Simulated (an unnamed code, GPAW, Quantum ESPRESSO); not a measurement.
# Angle-resolved view of monolayer ZrHBr, part 3 of 6

Wanted: the bands by layer, the work function or ionisation potential, and valence spectra of monolayer ZrHBr.

unnamed code, Quantum ESPRESSO 7.5 and GPAW 26.7.0; DFT, LDA, plane-wave PAW, default files, scalar-relativistic (the session's first sound run).

So far, work function, upper face (eV): step 3 (relaxation) 3.75; step 4 (layer-resolved bands, DOS and potential) 3.75.

**5. The same cell in Quantum ESPRESSO**

This step: DFT, LDA, plane waves, ultrasoft GBRV pseudopotentials, scalar-relativistic (Quantum ESPRESSO 7.5).

The main run's cell is run in Quantum ESPRESSO, with other potentials, to see which digits hang on the program.

The input, scf.in:

```
&control
  calculation = 'scf'
  prefix = 'pes'
  outdir = './tmp'
  pseudo_dir = './pp'
  tprnfor = .true.
/
&system
  ibrav = 0
  nat = 6
  ntyp = 3
  ecutwfc = 40.0
  ecutrho = 200.0
  occupations = 'smearing'
  nbnd = 28
  smearing = 'fd'
  degauss = 0.00367
/
&electrons
  conv_thr = 6e-09
  mixing_beta = 0.3
  electron_maxstep = 120
  mixing_mode = 'local-TF'
/
ATOMIC_SPECIES
Br 79.9040 br_lda_v1.4.uspp.F.UPF
Zr 91.2240 zr_lda_v1.uspp.F.UPF
H 1.0080 h_lda_v1.4.uspp.F.UPF
CELL_PARAMETERS angstrom
 3.450975235 -0.000000000 0.000000000
 -1.725487617 2.988632221 0.000000000
 0.000000000 0.000000000 21.775042781
ATOMIC_POSITIONS crystal
Br 0.666666667 0.333333333 0.647897380
Zr 0.333333333 0.666666667 0.564083887
H 0.666666667 0.333333333 0.527222885
H 0.333333333 0.666666667 0.472777115
Zr 0.666666667 0.333333333 0.435916113
Br 0.333333333 0.666666667 0.352102620
K_POINTS automatic
12 12 1 0 0 0
```

Launch:

```console
> OMP_NUM_THREADS=1 mpirun -n 8 pw.x -nk 8 -in scf.in > scf.out
```

Log:

```text
Program PWSCF v.7.5 starts

     This program is part of the open-source Quantum ESPRESSO suite
     for quantum simulation of materials; please cite
         "P. Giannozzi et al., J. Phys.:Condens. Matter 21 395502 (2009);
         "P. Giannozzi et al., J. Phys.:Condens. Matter 29 465901 (2017);
         "P. Giannozzi et al., J. Chem. Phys. 152 154105 (2020);
          URL
     in publications or presentations arising from this work. More details at

     Parallel version (MPI & OpenMP), running on       8 processor cores
     Number of MPI processes:                 8
     Threads/MPI process:                     1

     MPI processes distributed on     1 nodes
     68696 MiB available memory on the printing compute node when the environment starts

     Current dimensions of program PWSCF are:
     Max number of different atomic species (ntypx) = 10
     Max number of k-points (npk) =  40000
     Max angular momentum in pseudopotentials (lmaxx) =  4
     Message from routine setup:
     using ibrav=0 with symmetry is DISCOURAGED, use correct ibrav instead

     K-points division:     npool     =       8
     Subspace diagonalization in iterative solution of the eigenvalue problem:
     a serial algorithm will be used

     G-vector sticks info
     --------------------
     sticks:   dense  smooth     PW     G-vecs:    dense   smooth      PW
     Sum         583     475    151                72455    51735    8701

     Using Slab Decomposition

     bravais-lattice index     =            0
     lattice parameter (alat)  =       6.5214  a.u.
     unit-cell volume          =    1515.5488 (a.u.)^3
     number of atoms/cell      =            6
     number of atomic types    =            3
     number of electrons       =        40.00
     number of Kohn-Sham states=           28
     kinetic-energy cutoff     =      40.0000  Ry
     charge density cutoff     =     200.0000  Ry
     scf convergence threshold =      6.0E-09
     mixing beta               =       0.3000
     number of iterations used =            8  local-TF  mixing
     Exchange-correlation=  SLA  PZ   NOGX NOGC
                           (   1   1   0   0   0   0   0)

     celldm(1)=   6.521398  celldm(2)=   0.000000  celldm(3)=   0.000000
     celldm(4)=   0.000000  celldm(5)=   0.000000  celldm(6)=   0.000000

     crystal axes: (cart. coord. in units of alat)
               a(1) = (   1.000000  -0.000000   0.000000 )
               a(2) = (  -0.500000   0.866025   0.000000 )
               a(3) = (   0.000000   0.000000   6.309823 )

     reciprocal axes: (cart. coord. in units 2 pi/alat)
               b(1) = (  1.000000  0.577350 -0.000000 )
               b(2) = (  0.000000  1.154701 -0.000000 )
               b(3) = ( -0.000000 -0.000000  0.158483 )

     PseudoPot. # 1 for Br read from file:
     ./pp/br_lda_v1.4.uspp.F.UPF
     Pseudo is Ultrasoft + core correction, Zval =  7.0
     Generated by new atomic code, or converted to UPF format
     Using radial grid of  879 points,  6 beta functions with:
                l(1) =   0
                l(2) =   0
                l(3) =   1
                l(4) =   1
                l(5) =   2
                l(6) =   2
     Q(r) pseudized with  8 coefficients,  rinner =    1.100   1.100   1.100
                                                       1.100   1.100

     PseudoPot. # 2 for Zr read from file:
     ./pp/zr_lda_v1.uspp.F.UPF
     Pseudo is Ultrasoft + core correction, Zval = 12.0
     Generated by new atomic code, or converted to UPF format
     Using radial grid of  887 points,  6 beta functions with:
                l(1) =   0
                l(2) =   0
                l(3) =   1
                l(4) =   1
                l(5) =   2
                l(6) =   2
     Q(r) pseudized with  6 coefficients,  rinner =    1.200   1.200   1.200
                                                       1.200   1.200

     PseudoPot. # 3 for H  read from file:
     ./pp/h_lda_v1.4.uspp.F.UPF
     Pseudo is Ultrasoft, Zval =  1.0
     Generated by new atomic code, or converted to UPF format
     Using radial grid of  615 points,  2 beta functions with:
                l(1) =   0
                l(2) =   0
     Q(r) pseudized with  8 coefficients,  rinner =    0.700

     atomic species   valence    mass     pseudopotential
     Br                7.00    79.90400     Br( 1.00)
     Zr               12.00    91.22400     Zr( 1.00)
     H                 1.00     1.00800     H ( 1.00)

     12 Sym. Ops., with inversion, found

   Cartesian axes

     site n.     atom                  positions (alat units)
         1        Br     tau(   1) = (   0.5000000   0.2886751   4.0881178  )
         2        Zr     tau(   2) = (  -0.0000000   0.5773503   3.5592695  )
         3        H      tau(   3) = (   0.5000000   0.2886751   3.3266831  )
         4        H      tau(   4) = (  -0.0000000   0.5773503   2.9831399  )
         5        Zr     tau(   5) = (   0.5000000   0.2886751   2.7505535  )
         6        Br     tau(   6) = (  -0.0000000   0.5773503   2.2217052  )

     number of k points=    19  Fermi-Dirac smearing, width (Ry)=  0.0037
                       cart. coord. in units 2pi/alat
        k(    1) = (   0.0000000   0.0000000   0.0000000), wk =   0.0138889
        k(    2) = (   0.0000000   0.0962250   0.0000000), wk =   0.0833333
        k(    3) = (   0.0000000   0.1924501   0.0000000), wk =   0.0833333
        k(    4) = (   0.0000000   0.2886751   0.0000000), wk =   0.0833333
        k(    5) = (   0.0000000   0.3849002   0.0000000), wk =   0.0833333
        k(    6) = (   0.0000000   0.4811252   0.0000000), wk =   0.0833333
        k(    7) = (   0.0000000  -0.5773503   0.0000000), wk =   0.0416667
        k(    8) = (   0.0833333   0.1443376   0.0000000), wk =   0.0833333
        k(    9) = (   0.0833333   0.2405626   0.0000000), wk =   0.1666667
        k(   10) = (   0.0833333   0.3367877   0.0000000), wk =   0.1666667
        k(   11) = (   0.0833333   0.4330127   0.0000000), wk =   0.1666667
        k(   12) = (   0.0833333   0.5292377   0.0000000), wk =   0.1666667
        k(   13) = (   0.1666667   0.2886751   0.0000000), wk =   0.0833333
        k(   14) = (   0.1666667   0.3849002   0.0000000), wk =   0.1666667
        k(   15) = (   0.1666667   0.4811252   0.0000000), wk =   0.1666667
        k(   16) = (   0.1666667   0.5773503   0.0000000), wk =   0.0833333
        k(   17) = (   0.2500000   0.4330127   0.0000000), wk =   0.0833333
        k(   18) = (   0.2500000   0.5292377   0.0000000), wk =   0.1666667
[...]

     total energy              =    -294.41508277 Ry
     estimated scf accuracy    <       0.00050089 Ry

     iteration # 10     ecut=    40.00 Ry     beta= 0.30
     Davidson diagonalization with overlap
     ethr =  1.25E-06,  avg # of iterations =  3.9

     negative rho (up, down):  1.190E-01 0.000E+00

     total energy              =    -294.41501171 Ry
     estimated scf accuracy    <       0.00034952 Ry

     iteration # 11     ecut=    40.00 Ry     beta= 0.30
     Davidson diagonalization with overlap
     ethr =  8.74E-07,  avg # of iterations =  4.4

     negative rho (up, down):  1.188E-01 0.000E+00

     total energy              =    -294.41504909 Ry
     estimated scf accuracy    <       0.00000886 Ry

     iteration # 12     ecut=    40.00 Ry     beta= 0.30
     Davidson diagonalization with overlap
     ethr =  2.22E-08,  avg # of iterations =  2.6

     negative rho (up, down):  1.182E-01 0.000E+00

     total energy              =    -294.41505372 Ry
     estimated scf accuracy    <       0.00000309 Ry

     iteration # 13     ecut=    40.00 Ry     beta= 0.30
     Davidson diagonalization with overlap
     ethr =  7.73E-09,  avg # of iterations =  4.5

     negative rho (up, down):  1.182E-01 0.000E+00

     total energy              =    -294.41505412 Ry
     estimated scf accuracy    <       0.00000011 Ry

     iteration # 14     ecut=    40.00 Ry     beta= 0.30
     Davidson diagonalization with overlap
     ethr =  2.65E-10,  avg # of iterations =  2.9

     negative rho (up, down):  1.182E-01 0.000E+00

     total energy              =    -294.41505417 Ry
     estimated scf accuracy    <       0.00000002 Ry

     iteration # 15     ecut=    40.00 Ry     beta= 0.30
     Davidson diagonalization with overlap
     ethr =  5.39E-11,  avg # of iterations =  1.4

     negative rho (up, down):  1.182E-01 0.000E+00

     End of self-consistent calculation

          k = 0.0000 0.0000 0.0000 (  6563 PWs)   bands (ev):

   -46.8265 -46.7911 -25.2762 -24.9688 -24.6968 -24.6968 -24.6571 -24.6571
   -14.9111 -14.8741  -5.8304  -4.5534  -2.3651  -1.4482  -1.0298  -1.0298
    -0.9787  -0.9787   1.8411   2.6057   2.6057   3.1193   3.1193   4.7358
     4.7358   4.8499   4.8499   5.1962

          k = 0.0000 0.0962 0.0000 (  6533 PWs)   bands (ev):

   -46.8232 -46.7889 -25.2655 -24.9711 -24.7229 -24.7043 -24.6880 -24.6626
   -14.8659 -14.8326  -5.7298  -4.4640  -2.4324  -1.4975  -1.3024  -1.2749
    -1.0765  -1.0342   1.8348   2.3894   2.6359   3.0056   3.2285   4.5579
     4.7382   4.7731   4.9531   5.6124

          k = 0.0000 0.1925 0.0000 (  6509 PWs)   bands (ev):

   -46.8141 -46.7829 -25.2362 -24.9831 -24.7898 -24.7690 -24.7247 -24.6776
   -14.7407 -14.7168  -5.4552  -4.2327  -2.6860  -2.0815  -1.8071  -1.5732
    -1.2076  -1.1891   1.6588   1.9900   2.7777   2.9939   3.5550   4.3873
     4.7371   4.8683   5.1879   6.2832

          k = 0.0000 0.2887 0.0000 (  6471 PWs)   bands (ev):

   -46.8013 -46.7749 -25.1965 -25.0224 -24.8821 -24.8508 -24.7519 -24.6985
   -14.5642 -14.5517  -5.0941  -3.9709  -3.1925  -2.9347  -2.1443  -1.7519
    -1.4012  -1.3893   1.2628   1.7664   3.0379   3.3542   4.0995   4.3524
     4.8579   5.0326   5.4231   6.8136

          k = 0.0000 0.3849 0.0000 (  6476 PWs)   bands (ev):

   -46.7879 -46.7675 -25.1638 -25.0934 -24.9710 -24.8918 -24.7786 -24.7197
   -14.3802 -14.3766  -4.8302  -3.8685  -3.7732  -3.4565  -2.3077  -1.9425
    -1.6077  -1.5691   0.9802   1.7257   3.2921   3.9837   4.4431   4.8069
     5.0216   5.3444   5.5833   6.8292

          k = 0.0000 0.4811 0.0000 (  6438 PWs)   bands (ev):

   -46.7773 -46.7628 -25.1653 -25.1562 -25.0029 -24.9157 -24.7979 -24.7352
[...]
5.5064   5.6643   5.7565   6.3168

          k = 0.0000-0.5774 0.0000 (  6414 PWs)   bands (ev):

[...]
5.6862   5.7649   5.8509   5.9495

          k = 0.0833 0.1443 0.0000 (  6523 PWs)   bands (ev):

[...]
4.7432   4.8329   5.0895   6.1664

          k = 0.0833 0.2406 0.0000 (  6497 PWs)   bands (ev):

[...]
4.8493   4.9919   5.2908   6.6399

          k = 0.0833 0.3368 0.0000 (  6476 PWs)   bands (ev):

[...]
5.0669   5.2674   5.4758   7.0408

          k = 0.0833 0.4330 0.0000 (  6465 PWs)   bands (ev):

[...]
5.3681   5.5544   5.7647   6.7161

          k = 0.0833 0.5292 0.0000 (  6450 PWs)   bands (ev):

[...]
5.5325   5.7267   6.0964   6.4424

          k = 0.1667 0.2887 0.0000 (  6489 PWs)   bands (ev):

[...]
5.1162   5.3580   5.3601   7.1938

          k = 0.1667 0.3849 0.0000 (  6470 PWs)   bands (ev):

[...]
5.4923   5.5807   5.9027   7.1047

          k = 0.1667 0.4811 0.0000 (  6466 PWs)   bands (ev):

[...]
5.6581   5.8175   6.4935   6.9876

          k = 0.1667 0.5774 0.0000 (  6454 PWs)   bands (ev):

[...]
5.4086   5.7363   6.6605   7.0757

          k = 0.2500 0.4330 0.0000 (  6473 PWs)   bands (ev):

[...]
-14.1907 -14.1891  -4.3381  -4.0621  -3.8267  -3.3672  -2.8560  -2.6662
    -2.1801  -1.9935   0.8230   2.3966   3.0103   4.0524   4.6959   5.1429
     5.8088   5.8099   6.7075   7.2750

          k = 0.2500 0.5292 0.0000 (  6459 PWs)   bands (ev):

   -46.7665 -46.7604 -25.1280 -25.1190 -24.9780 -24.9373 -24.8954 -24.8603
   -14.1189 -14.1171  -4.2880  -4.0381  -3.7548  -3.4918  -3.0256  -2.9706
    -2.2277  -2.1166   0.7719   2.6913   3.1045   4.5108   4.9264   5.1243
     5.3718   5.7258   7.1297   7.3289

          k = 0.3333 0.5774 0.0000 (  6450 PWs)   bands (ev):

   -46.7620 -46.7620 -25.1106 -25.1106 -24.9867 -24.9176 -24.9176 -24.9050
   -14.0915 -14.0915  -3.9358  -3.9358  -3.7965  -3.7431  -3.1923  -3.1923
    -2.1904  -2.1904   0.7316   2.9493   3.1812   4.8155   4.8155   4.8589
     5.4021   5.4021   7.3431   7.3431

     the Fermi energy is     2.6147 ev

!    total energy              =    -294.41505417 Ry
     estimated scf accuracy    <          4.4E-09 Ry
     smearing contrib. (-TS)   =      -0.00126466 Ry
     internal energy E=F+TS    =    -294.41378951 Ry

     The total energy is F=E-TS. E is the sum of the following terms:
     one-electron contribution =   -1581.14255381 Ry
     hartree contribution      =     794.31738456 Ry
     xc contribution           =     -88.69349575 Ry
     ewald contribution        =     581.10487549 Ry

     convergence has been achieved in  15 iterations

     negative rho (up, down):  1.182E-01 0.000E+00

     Forces acting on atoms (cartesian axes, Ry/au):

     atom    1 type  1   force =     0.00000000   -0.00000000    0.00512972
     atom    2 type  2   force =     0.00000000    0.00000000    0.00243099
     atom    3 type  3   force =     0.00000000    0.00000000    0.00031058
     atom    4 type  3   force =    -0.00000000    0.00000000   -0.00031058
     atom    5 type  2   force =    -0.00000000   -0.00000000   -0.00243099
     atom    6 type  1   force =    -0.00000000    0.00000000   -0.00512972

     Total force =     0.008040     Total SCF correction =     0.000287

     XML data file, charge density, pseudopotentials, collected wavefunctions

     Called by init_run:

     Called by electrons:

     Called by c_bands:

     Called by *egterg:

     Called by h_psi:

     General routines

     Parallel routines

=------------------------------------------------------------------------------=
   JOB DONE.
=------------------------------------------------------------------------------=
```

This step gave:

```
free energy  : -4005.7209 eV
Fermi energy : 2.615 eV
```

**6. Quantum ESPRESSO: planar potential**

pp.x writes the bare plus Hartree potential and average.x takes its planar mean, whose flat part in the vacuum is the vacuum level.

The input, pp.in:

```
&inputpp
  prefix = 'pes'
  outdir = './tmp'
  filplot = 'v.dat'
  plot_num = 11
/
```

The input, average.in:

```
1
v.dat
1.0
400
3
3.779
```

Launch:

```console
> OMP_NUM_THREADS=1 pp.x -in pp.in > pp.out
> OMP_NUM_THREADS=1 average.x < average.in > average.out
```

Log:

```text
[banner, memory and clock lines left out]
Program POST-PROC v.7.5 starts

          URL

     ./tmp/pes.save/

     IMPORTANT: XC functional enforced from input :
     Exchange-correlation= PZ
                           (   1   1   0   0   0   0   0)
     Any further DFT definition will be discarded
     Please, verify this is what you really want

     G-vector sticks info

     negative rho (up, down):  1.182E-01 0.000E+00

     Calling punch_plot, plot_num =  11
     Writing data to file  v.dat
     Message from routine chdens:
     namelist plot not found or invalid, exiting
```

This step gave:

- work function, upper face: 3.751 eV
- work function, lower face: 3.751 eV

The planar mean, electrostatic potential oscillates, so the rows of the table below give means over windows of 2 Å about each position, cut where the curve ends. Its maxima inside the range that stand out by 2 % of the span (Å: eV): 7.7: 6.49, 8.5: -4.46, 10.9: 0.210, 13.3: -4.46, 14.1: 6.49. Its minima: 7.1: -3.21, 8.3: -5.48, 9.5: -23.4, 12.3: -23.4, 13.5: -5.48, 14.6: -3.21.

From the Fermi level. The planar mean, electrostatic potential by z; means over each step:

```csv
z (Å),"planar mean, electrostatic potential (eV)"
0,3.75
2,3.75
4,3.75
6,2.75
8,-1.92
10,-11.5
12,-12.6
14,-0.919
16,3.26
18,3.75
20,3.75
```

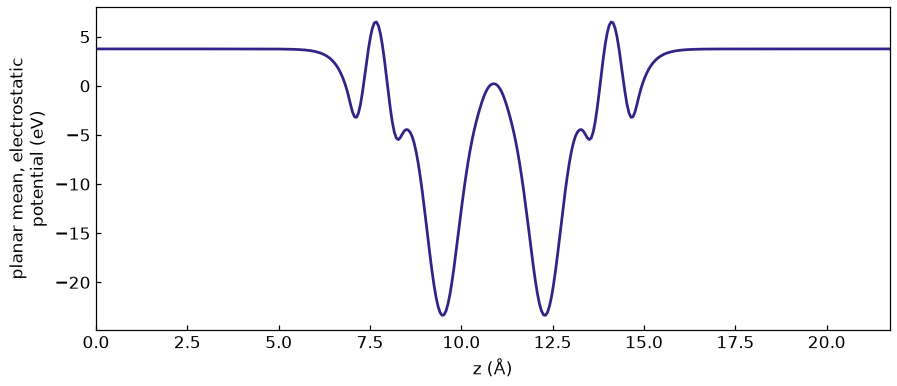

Planar mean, electrostatic potential, plotted against z.

(Continued in part 4 of 6.)

[Logs are printed without paths, hosts, clocks, repeated set-up lines and the standing remarks that a program may print on its own settings, such as how far it seeks lower states.]

[Hosts, paths, dates, database ids (printed as entryN), source tags and the programs' standing remarks are cut or masked in the printed files.]

[Maps of the electrostatic potential energy from the unnamed code leave out the sawtooth potential of an applied field or a dipole correction, so their vacuum need not be flat; work functions include it.]
